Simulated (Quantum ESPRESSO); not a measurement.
# LaS (Fm-3m): converging a phonon run, part 2 of 3

Which settings are enough for the phonons of LaS (Fm-3m)?

Quantum ESPRESSO 7.5; DFT LDA, scalar-relativistic, plane waves, GBRV ultrasoft pseudopotentials.

So far. Step 2 (A probe with smearing): No gap opens on this mesh, so smearing is kept; the start stands at -3.9 GPa. Step 4 (Self-consistent run for the response): The cell stands at 0.004 GPa, close enough for phonons. The relaxed cell has a = 5.769 Å (conventional setting).

### 5. Linear response at Γ

At q = 0 one unit cell holds all displacements; symmetry groups them into irreducible representations that are solved one by one. With smeared occupations no response to a homogeneous field can be asked.

The input, ph.in:

```
phonons
&INPUTPH
  prefix       = 'x'
  outdir       = './tmp'
  fildyn       = 'g.dyn'
  tr2_ph       = 1.0d-18
  alpha_mix(1) = 0.4
  nmix_ph      = 8
/
0.000000000000 0.000000000000 0.000000000000
```

Command:

```console
$ OMP_NUM_THREADS=1 mpirun -n 4 ph.x -nk 4 -in ph.in > ph.out
```

The log of the run:

```text
[banners, grids, parts of the stress and lines that vanish by symmetry left out]
[banner, memory and clock lines left out]
Program PHONON v.7.5

     ./tmp/x.save/

     IMPORTANT: XC functional enforced from input :
     Exchange-correlation= PZ
                           (   1   1   0   0   0   0   0)
     Any further DFT definition will be discarded
     Please, verify this is what you really want

     G-vector sticks info

     Check: negative core charge=   -0.000001

     negative rho (up, down):  5.704E-02 0.000E+00
     Reading collected, re-writing distributed wavefunctions in ./tmp/

     Number and degeneracy of irreps per q-point
       N         xq(1)         xq(2)         xq(3)   N irreps
       1   0.000000000   0.000000000   0.000000000       2
        3   3

     Calculation of q =    0.0000000   0.0000000   0.0000000

     phonons

     bravais-lattice index     =            0
     lattice parameter (alat)  =       7.7085  a.u.
     unit-cell volume          =     323.8895 (a.u.)^3
     number of atoms/cell      =            2
     number of atomic types    =            2
     kinetic-energy cut-off    =      40.0000  Ry
     charge density cut-off    =     240.0000  Ry
     convergence threshold     =      1.0E-18
     beta                      =       0.4000
     number of iterations used =            8
     Exchange-correlation= PZ
                           (   1   1   0   0   0   0   0)

     celldm(1)=    7.70851  celldm(2)=    0.00000  celldm(3)=    0.00000
     celldm(4)=    0.00000  celldm(5)=    0.00000  celldm(6)=    0.00000

     crystal axes: (cart. coord. in units of alat)
               a(1) = ( -0.7071  0.0000  0.7071 )
               a(2) = (  0.0000  0.7071  0.7071 )
               a(3) = ( -0.7071  0.7071  0.0000 )

     reciprocal axes: (cart. coord. in units 2 pi/alat)
               b(1) = ( -0.7071 -0.7071  0.7071 )
               b(2) = (  0.7071  0.7071  0.7071 )
               b(3) = ( -0.7071  0.7071 -0.7071 )

     Atoms inside the unit cell:

     Cartesian axes

     site n.  atom      mass           positions (alat units)
        1  La    138.9055   tau(    1) = (    0.00000    0.00000    0.00000  )
        2  S      32.0600   tau(    2) = (   -0.70711    0.70711    0.70711  )

     Computing dynamical matrix for
                    q = (   0.0000000   0.0000000   0.0000000 )

     49 Sym.Ops. (with q -> -q+G )

     G cutoff =  361.2374  (  20179 G-vectors)     FFT grid: ( 40, 40, 40)
     G cutoff =  240.8250  (  11017 G-vectors)  smooth grid: ( 32, 32, 32)

     number of k points=    72  Marzari-Vanderbilt smearing, width (Ry)=  0.0200
                       cart. coord. in units 2pi/alat
        k(    1) = (   0.0000000   0.0000000   0.0000000), wk =   0.0011574
        k(    2) = (  -0.0589256   0.0589256  -0.0589256), wk =   0.0092593
        k(    3) = (  -0.1178511   0.1178511  -0.1178511), wk =   0.0092593
        [... further k-points left out ...]

     PseudoPot. # 1 for La read from file:
     ./pseudo/La.upf
     Pseudo is Ultrasoft + core correction, Zval = 11.0
     Using radial grid of  995 points,  8 beta functions with:
                l(1) =   0
                l(2) =   0
                l(3) =   1
                l(4) =   1
                l(5) =   2
                l(6) =   2
                l(7) =   3
                l(8) =   3
     Q(r) pseudized with  8 coefficients,  rinner =    1.700   1.700   1.700
                                                       1.700   1.700   1.700
                                                       1.700

     PseudoPot. # 2 for S  read from file:
     ./pseudo/S.upf
     Pseudo is Ultrasoft + core correction, Zval =  6.0
     Using radial grid of  907 points,  6 beta functions with:
                l(1) =   0
                l(2) =   0
                l(3) =   1
                l(4) =   1
                l(5) =   2
                l(6) =   2
     Q(r) pseudized with  8 coefficients,  rinner =    1.300   1.300   1.300
                                                       1.300   1.300

     Mode symmetry, O_h (m-3m)  point group:

     Atomic displacements:
     There are    2 irreducible representations

     Representation     1      3 modes -  To be done

     Representation     2      3 modes -  To be done

     Alpha used in Ewald sum =   2.4000

     negative rho (up, down):  5.704E-02 0.000E+00

     Representation #   1 modes #   1   2   3

     Self-consistent Calculation
      iter #   1   av.it.:   6.4
      thresh= 1.000E-02 alpha_mix =  0.400 |ddv_scf|^2 =  2.077E-07
      iter #   2   av.it.:  13.5
      thresh= 4.557E-05 alpha_mix =  0.400 |ddv_scf|^2 =  1.046E-08
      iter #   3   av.it.:  13.3
      thresh= 1.023E-05 alpha_mix =  0.400 |ddv_scf|^2 =  9.016E-10
      iter #   4   av.it.:  13.8
      thresh= 3.003E-06 alpha_mix =  0.400 |ddv_scf|^2 =  3.089E-11
      iter #   5   av.it.:  14.1
      thresh= 5.558E-07 alpha_mix =  0.400 |ddv_scf|^2 =  4.039E-13
      iter #   6   av.it.:  14.2
      thresh= 6.355E-08 alpha_mix =  0.400 |ddv_scf|^2 =  4.101E-14
      iter #   7   av.it.:  14.8
      thresh= 2.025E-08 alpha_mix =  0.400 |ddv_scf|^2 =  2.371E-16
      iter #   8   av.it.:  14.8
      thresh= 1.540E-09 alpha_mix =  0.400 |ddv_scf|^2 =  7.821E-19

     End of self-consistent calculation

     Convergence has been achieved

     Representation #   2 modes #   4   5   6

     Self-consistent Calculation
      iter #   1   av.it.:   7.5
      thresh= 1.000E-02 alpha_mix =  0.400 |ddv_scf|^2 =  4.574E-07
      iter #   2   av.it.:  13.2
      thresh= 6.763E-05 alpha_mix =  0.400 |ddv_scf|^2 =  3.167E-08
      iter #   3   av.it.:  13.0
      thresh= 1.780E-05 alpha_mix =  0.400 |ddv_scf|^2 =  4.240E-09
      iter #   4   av.it.:  13.9
      thresh= 6.512E-06 alpha_mix =  0.400 |ddv_scf|^2 =  8.034E-11
      iter #   5   av.it.:  14.1
      thresh= 8.963E-07 alpha_mix =  0.400 |ddv_scf|^2 =  1.150E-12
      iter #   6   av.it.:  14.1
      thresh= 1.072E-07 alpha_mix =  0.400 |ddv_scf|^2 =  1.037E-13
      iter #   7   av.it.:  14.5
      thresh= 3.221E-08 alpha_mix =  0.400 |ddv_scf|^2 =  4.047E-16
      iter #   8   av.it.:  14.3
      thresh= 2.012E-09 alpha_mix =  0.400 |ddv_scf|^2 =  1.540E-18
      iter #   9   av.it.:  14.3
      thresh= 1.241E-10 alpha_mix =  0.400 |ddv_scf|^2 =  1.311E-19

     End of self-consistent calculation

     Convergence has been achieved

     Number of q in the star =    1
     List of q in the star:
          1   0.000000000   0.000000000   0.000000000

     Diagonalizing the dynamical matrix

     q = (    0.000000000   0.000000000   0.000000000 )

 **************************************************************************
     freq (    1) =      -0.136143 [THz] =      -4.541249 [cm-1]
     freq (    2) =      -0.136143 [THz] =      -4.541249 [cm-1]
     freq (    3) =      -0.136143 [THz] =      -4.541249 [cm-1]
     freq (    4) =       8.268046 [THz] =     275.792328 [cm-1]
     freq (    5) =       8.268046 [THz] =     275.792328 [cm-1]
     freq (    6) =       8.268046 [THz] =     275.792328 [cm-1]
 **************************************************************************

     Mode symmetry, O_h (m-3m)  point group:

     freq (   1-   3) =         -4.5  [cm-1]   --> T_1u G_15  G_4- I
     freq (   4-   6) =        275.8  [cm-1]   --> T_1u G_15  G_4- I
```

Elapsed: 81 s, on 4 MPI ranks of AMD EPYC 7B13 (Zen 3), shared host.

Numbers from this step:

```
largest acoustic frequency at the zone centre before the sum rule : -4.54 cm⁻¹
highest optical zone-centre mode (no LO-TO term)                  : 275.8 cm⁻¹
lowest optical zone-centre mode                                   : 275.8 cm⁻¹
```

The acoustic modes at Γ come out as far as 4.5 cm⁻¹ from zero, where they should vanish, a small numerical error.

### 6. Modes with the sum rule

A rigid shift of the crystal must cost nothing, but grids and finite bases break this; the acoustic sum rule is imposed before the matrix is diagonalised again.

The input, dynmat.in:

```
&INPUT
  fildyn = 'g.dyn'
  asr    = 'simple'
  fileig = 'dynmat.eig'
/
```

Command:

```console
$ dynmat.x -in dynmat.in > dynmat.out
```

The log of the run:

```text
[banner, memory and clock lines left out]
Program DYNMAT v.7.5

     Reading Dynamical Matrix from file g.dyn
     ...Force constants read
     ...epsilon and Z* not read (not found on file)
     A direction for q was not specified:TO-LO splitting will be absent

     Polarizability (A^3 units)
     multiply by 1.000000 for Clausius-Mossotti correction
         0.000000    0.000000    0.000000
         0.000000    0.000000    0.000000
         0.000000    0.000000    0.000000

     IR activities are in (D/A)^2/amu units

# mode   [cm-1]    [THz]      IR
    1     -0.00   -0.0000    0.0000
    2     -0.00   -0.0000    0.0000
    3      0.00    0.0000    0.0000
    4    275.89    8.2710    0.0000
    5    275.89    8.2710    0.0000
    6    275.89    8.2710    0.0000
```

Run time: 0.62 s. Hardware: 1 thread.

This step gave:

* highest optical zone-centre mode (no LO-TO term): 275.9 cm⁻¹
* lowest optical zone-centre mode: 275.9 cm⁻¹

Unit eigenvectors of the mass-weighted matrix after the sum rule; no LO-TO term. The modes at Γ (shares of kinetic energy by element, %):

| mode | frequency (cm⁻¹) | symmetry | La % | S % |
| --- | --- | --- | --- | --- |
| 1 | 0.0 | acoustic | 81 | 19 |
| 2 | 0.0 | acoustic | 81 | 19 |
| 3 | 0.0 | acoustic | 81 | 19 |
| 4 | 275.9 | T1u | 19 | 81 |
| 5 | 275.9 | T1u | 19 | 81 |
| 6 | 275.9 | T1u | 19 | 81 |

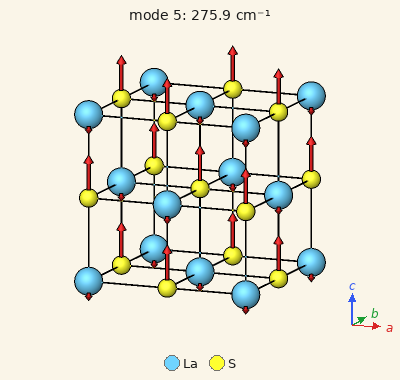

Displacement patterns of mode 5 at Γ; arrows are exaggerated. Some periodic images of atoms are drawn too.

The rule moves no optical mode by more than 0.2 cm⁻¹.

### 7. Ground state, k mesh 2×2×2

The response is a sum over the zone, so the k mesh is scanned at a fixed cell.

The input, scf.in:

```
&CONTROL
  calculation = 'scf'
  prefix      = 'x'
  outdir      = './tmp'
  pseudo_dir  = './pseudo'
  tprnfor     = .true.
  tstress     = .true.
/
&SYSTEM
  ibrav       = 0
  nat         = 2
  ntyp        = 2
  ecutwfc     = 40.0
  ecutrho     = 240.0
  occupations = 'smearing'
  smearing    = 'mv'
  degauss     = 0.02
/
&ELECTRONS
  conv_thr         = 1.0d-12
  mixing_beta      = 0.7
  electron_maxstep = 100
/
ATOMIC_SPECIES
 La    138.9055  La.upf
 S      32.0600  S.upf
CELL_PARAMETERS angstrom
    -2.884408445    0.000000000    2.884408445
     0.000000000    2.884408445    2.884408445
    -2.884408445    2.884408445    0.000000000
ATOMIC_POSITIONS crystal
 La     0.000000000   0.000000000   0.000000000
 S      0.500000000   0.500000000   0.500000000
K_POINTS automatic
 2 2 2 0 0 0
```

Command:

```console
$ OMP_NUM_THREADS=1 mpirun -n 4 pw.x -nk 2 -in scf.in > scf.out
```

The log of the run:

```text
[banners, grids, parts of the stress and lines that vanish by symmetry left out]
[banner, memory and clock lines left out]
Program PWSCF v.7.5

[...]
kinetic-energy cutoff     =      40.0000  Ry
     charge density cutoff     =     240.0000  Ry
     scf convergence threshold =      1.0E-12
[...]
Exchange-correlation=  SLA  PZ   NOGX NOGC
                           (   1   1   0   0   0   0   0)
[...]
48 Sym. Ops., with inversion, found
[...]
number of k points=     3  Marzari-Vanderbilt smearing, width (Ry)=  0.0200
[...]
End of self-consistent calculation
[...]
the Fermi energy is    12.2910 ev
!    total energy              =    -126.65774661 Ry
[...]
convergence has been achieved in  18 iterations
[...]
atom    1 type  1   force =     0.00000000    0.00000000   -0.00000000
     atom    2 type  2   force =    -0.00000000   -0.00000000    0.00000000
     Total force =     0.000000     Total SCF correction =     0.000000
[...]
total   stress  (Ry/bohr**3)                   (kbar)     P=       -4.83
[...]
XML data file, charge density, pseudopotentials, collected wavefunctions
```

Run time: 5.8 s. Hardware: 4 MPI ranks; 23 s of CPU time.

### 8. Linear response at Γ, k mesh 2×2×2

It starts from a fresh copy of the ground state of step 7.

ph.in, as its differences from that of step 5:

```diff
@@ -4,3 +4,3 @@
   outdir       = './tmp'
-  fildyn       = 'g.dyn'
+  fildyn       = 's.dyn'
   tr2_ph       = 1.0d-18
```

Command:

```console
$ OMP_NUM_THREADS=1 mpirun -n 4 ph.x -nk 2 -in ph.in > ph.out
```

The log of the run:

```text
[banners, grids, parts of the stress and lines that vanish by symmetry left out]
[banner, memory and clock lines left out]
Program PHONON v.7.5

[...]
Exchange-correlation= PZ
                           (   1   1   0   0   0   0   0)
[...]
kinetic-energy cut-off    =      40.0000  Ry
     charge density cut-off    =     240.0000  Ry
     convergence threshold     =      1.0E-18
[...]
Exchange-correlation= PZ
                           (   1   1   0   0   0   0   0)
[...]
q = (   0.0000000   0.0000000   0.0000000 )
     49 Sym.Ops. (with q -> -q+G )
     G cutoff =  361.2374  (  10090 G-vectors)     FFT grid: ( 40, 40, 40)
     G cutoff =  240.8250  (   5507 G-vectors)  smooth grid: ( 32, 32, 32)
     number of k points=     3  Marzari-Vanderbilt smearing, width (Ry)=  0.0200
[...]
Mode symmetry, O_h (m-3m)  point group:
[...]
Representation #   1 modes #   1   2   3
[...]
End of self-consistent calculation
     Convergence has been achieved
     Representation #   2 modes #   4   5   6
[...]
End of self-consistent calculation
     Convergence has been achieved
[...]
q = (    0.000000000   0.000000000   0.000000000 )
[...]
freq (    1) =      -0.149619 [THz] =      -4.990743 [cm-1]
     freq (    2) =      -0.149619 [THz] =      -4.990743 [cm-1]
     freq (    3) =      -0.149619 [THz] =      -4.990743 [cm-1]
     freq (    4) =       8.777202 [THz] =     292.775946 [cm-1]
     freq (    5) =       8.777202 [THz] =     292.775946 [cm-1]
     freq (    6) =       8.777202 [THz] =     292.775946 [cm-1]
[...]
Mode symmetry, O_h (m-3m)  point group:
     freq (   1-   3) =         -5.0  [cm-1]   --> T_1u G_15  G_4- I
     freq (   4-   6) =        292.8  [cm-1]   --> T_1u G_15  G_4- I
```

It took 15 s on 4 MPI ranks.

### 9. Ground state, k mesh 3×3×3

scf.in, as its differences from that of step 7:

```diff
@@ -34,2 +34,2 @@
 K_POINTS automatic
- 2 2 2 0 0 0
+ 3 3 3 0 0 0
```

Command:

```console
$ OMP_NUM_THREADS=1 mpirun -n 4 pw.x -nk 4 -in scf.in > scf.out
```

The log of the run:

```text
[banners, grids, parts of the stress and lines that vanish by symmetry left out]
[banner, memory and clock lines left out]
Program PWSCF v.7.5

[...]
kinetic-energy cutoff     =      40.0000  Ry
     charge density cutoff     =     240.0000  Ry
     scf convergence threshold =      1.0E-12
[...]
Exchange-correlation=  SLA  PZ   NOGX NOGC
                           (   1   1   0   0   0   0   0)
[...]
48 Sym. Ops., with inversion, found
[...]
number of k points=     4  Marzari-Vanderbilt smearing, width (Ry)=  0.0200
[...]
c_bands:  1 eigenvalues not converged
[...]
End of self-consistent calculation
[...]
the Fermi energy is    12.5186 ev
!    total energy              =    -126.62719342 Ry
[...]
convergence has been achieved in  25 iterations
[...]
atom    1 type  1   force =     0.00000000    0.00000000    0.00000000
     atom    2 type  2   force =     0.00000000    0.00000000    0.00000000
     Total force =     0.000000     Total SCF correction =     0.000000
[...]
total   stress  (Ry/bohr**3)                   (kbar)     P=        9.24
[...]
XML data file, charge density, pseudopotentials, collected wavefunctions
```

Wall time 7.7 s (4 MPI ranks); 30 s of CPU time.

### 10. Linear response at Γ, k mesh 3×3×3

It starts from a fresh copy of the ground state of step 9.

ph.in is that of step 8.

Command:

```console
$ OMP_NUM_THREADS=1 mpirun -n 4 ph.x -nk 4 -in ph.in > ph.out
```

The log of the run:

```text
[banners, grids, parts of the stress and lines that vanish by symmetry left out]
[banner, memory and clock lines left out]
Program PHONON v.7.5

[...]
Exchange-correlation= PZ
                           (   1   1   0   0   0   0   0)
[...]
kinetic-energy cut-off    =      40.0000  Ry
     charge density cut-off    =     240.0000  Ry
     convergence threshold     =      1.0E-18
[...]
Exchange-correlation= PZ
                           (   1   1   0   0   0   0   0)
[...]
q = (   0.0000000   0.0000000   0.0000000 )
     49 Sym.Ops. (with q -> -q+G )
     G cutoff =  361.2374  (  20179 G-vectors)     FFT grid: ( 40, 40, 40)
     G cutoff =  240.8250  (  11017 G-vectors)  smooth grid: ( 32, 32, 32)
     number of k points=     4  Marzari-Vanderbilt smearing, width (Ry)=  0.0200
[...]
Mode symmetry, O_h (m-3m)  point group:
[...]
Representation #   1 modes #   1   2   3
[...]
End of self-consistent calculation
     Convergence has been achieved
     Representation #   2 modes #   4   5   6
[...]
End of self-consistent calculation
     Convergence has been achieved
[...]
q = (    0.000000000   0.000000000   0.000000000 )
[...]
freq (    1) =      -0.135827 [THz] =      -4.530686 [cm-1]
     freq (    2) =      -0.135827 [THz] =      -4.530686 [cm-1]
     freq (    3) =      -0.135827 [THz] =      -4.530686 [cm-1]
     freq (    4) =       8.817936 [THz] =     294.134689 [cm-1]
     freq (    5) =       8.817936 [THz] =     294.134689 [cm-1]
     freq (    6) =       8.817936 [THz] =     294.134689 [cm-1]
[...]
Mode symmetry, O_h (m-3m)  point group:
     freq (   1-   3) =         -4.5  [cm-1]   --> T_1u G_15  G_4- I
     freq (   4-   6) =        294.1  [cm-1]   --> T_1u G_15  G_4- I
```

The job ended after 24 s (4 MPI ranks; 97 s of CPU time).

### 11. Ground state, k mesh 4×4×4

scf.in, as its differences from that of step 9:

```diff
@@ -34,2 +34,2 @@
 K_POINTS automatic
- 3 3 3 0 0 0
+ 4 4 4 0 0 0
```

Command:

```console
$ OMP_NUM_THREADS=1 mpirun -n 4 pw.x -nk 4 -in scf.in > scf.out
```

The log of the run:

```text
[banners, grids, parts of the stress and lines that vanish by symmetry left out]
[banner, memory and clock lines left out]
Program PWSCF v.7.5

[...]
kinetic-energy cutoff     =      40.0000  Ry
     charge density cutoff     =     240.0000  Ry
     scf convergence threshold =      1.0E-12
[...]
Exchange-correlation=  SLA  PZ   NOGX NOGC
                           (   1   1   0   0   0   0   0)
[...]
48 Sym. Ops., with inversion, found
[...]
number of k points=     8  Marzari-Vanderbilt smearing, width (Ry)=  0.0200
[...]
c_bands:  1 eigenvalues not converged
[...]
End of self-consistent calculation
[...]
the Fermi energy is    12.0252 ev
!    total energy              =    -126.63565135 Ry
[...]
convergence has been achieved in  19 iterations
[...]
atom    1 type  1   force =    -0.00000000    0.00000000   -0.00000000
     atom    2 type  2   force =     0.00000000   -0.00000000    0.00000000
     Total force =     0.000000     Total SCF correction =     0.000000
[...]
total   stress  (Ry/bohr**3)                   (kbar)     P=        0.88
[...]
XML data file, charge density, pseudopotentials, collected wavefunctions
```

The job ended after 7.1 s (4 MPI ranks).

### 12. Linear response at Γ, k mesh 4×4×4

It starts from a fresh copy of the ground state of step 11.

ph.in is that of step 10.

Command:

```console
$ OMP_NUM_THREADS=1 mpirun -n 4 ph.x -nk 4 -in ph.in > ph.out
```

The log of the run:

```text
[banners, grids, parts of the stress and lines that vanish by symmetry left out]
[banner, memory and clock lines left out]
Program PHONON v.7.5

[...]
Exchange-correlation= PZ
                           (   1   1   0   0   0   0   0)
[...]
kinetic-energy cut-off    =      40.0000  Ry
     charge density cut-off    =     240.0000  Ry
     convergence threshold     =      1.0E-18
[...]
Exchange-correlation= PZ
                           (   1   1   0   0   0   0   0)
[...]
q = (   0.0000000   0.0000000   0.0000000 )
     49 Sym.Ops. (with q -> -q+G )
     G cutoff =  361.2374  (  20179 G-vectors)     FFT grid: ( 40, 40, 40)
     G cutoff =  240.8250  (  11017 G-vectors)  smooth grid: ( 32, 32, 32)
     number of k points=     8  Marzari-Vanderbilt smearing, width (Ry)=  0.0200
[...]
Mode symmetry, O_h (m-3m)  point group:
[...]
Representation #   1 modes #   1   2   3
[...]
End of self-consistent calculation
     Convergence has been achieved
     Representation #   2 modes #   4   5   6
[...]
End of self-consistent calculation
     Convergence has been achieved
[...]
q = (    0.000000000   0.000000000   0.000000000 )
[...]
freq (    1) =      -0.138882 [THz] =      -4.632611 [cm-1]
     freq (    2) =      -0.138882 [THz] =      -4.632611 [cm-1]
     freq (    3) =      -0.138882 [THz] =      -4.632611 [cm-1]
     freq (    4) =       8.197770 [THz] =     273.448160 [cm-1]
     freq (    5) =       8.197770 [THz] =     273.448160 [cm-1]
     freq (    6) =       8.197770 [THz] =     273.448160 [cm-1]
[...]
Mode symmetry, O_h (m-3m)  point group:
     freq (   1-   3) =         -4.6  [cm-1]   --> T_1u G_15  G_4- I
     freq (   4-   6) =        273.4  [cm-1]   --> T_1u G_15  G_4- I
```

It took 27 s on 4 MPI ranks; 1.8 min of CPU time.

[end of part 2 of 3]

[Host names and launcher messages were left out of these logs when they were recorded.]

[Logs are printed without paths, hosts, clocks, repeated set-up lines and the standing remarks that a program may print on its own settings, such as how far it seeks lower states.]

[Hosts, paths, dates, database ids (printed as entryN), source tags and the programs' standing remarks are cut or masked in the printed files.]
